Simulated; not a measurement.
# Bi on the Ba site in BaO: how the atoms around it move

Bi on the Ba site in BaO, a crystal with space group Fm3̄m: charge state +1, in a supercell of 54 atoms. The atoms were relaxed with r²SCAN.

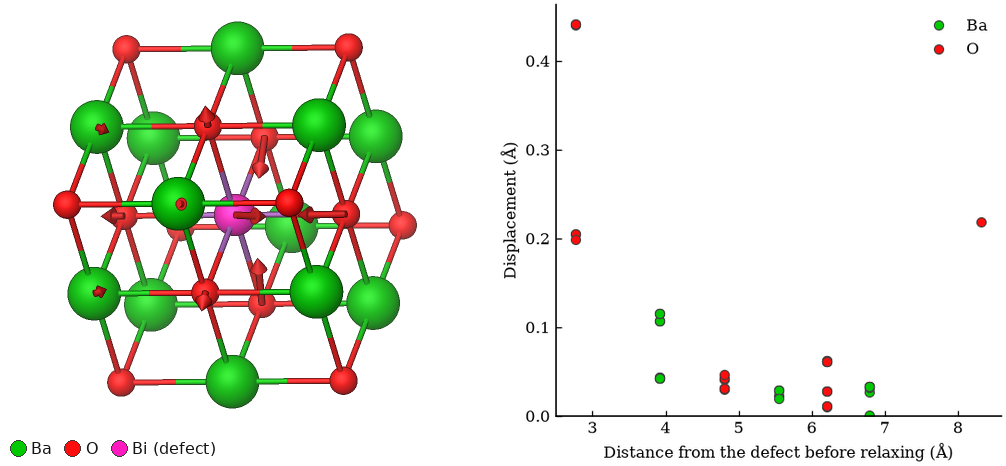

Left: the surroundings of the defect before relaxing, with arrows 3 times as long as the displacements. Right: how far each other atom moves.

The nearest neighbours of the Bi atom are six O. Some of them move toward it and others away: O from 2.77 Å to 2.17–3.16 Å. Bi itself leaves the site's centre by 0.30 Å. The largest displacement of another atom is 0.44 Å; beyond 5.9 Å, half the shortest distance between a defect and its periodic image, no atom moves by more than 0.22 Å.

Run time: 6 min on 4 threads of Arm Neoverse V1, shared host (relaxation of atoms, r2SCAN, Ba26BiO27, 54 atoms, charge +1, k-mesh 1×1×1, cutoff 500 eV).
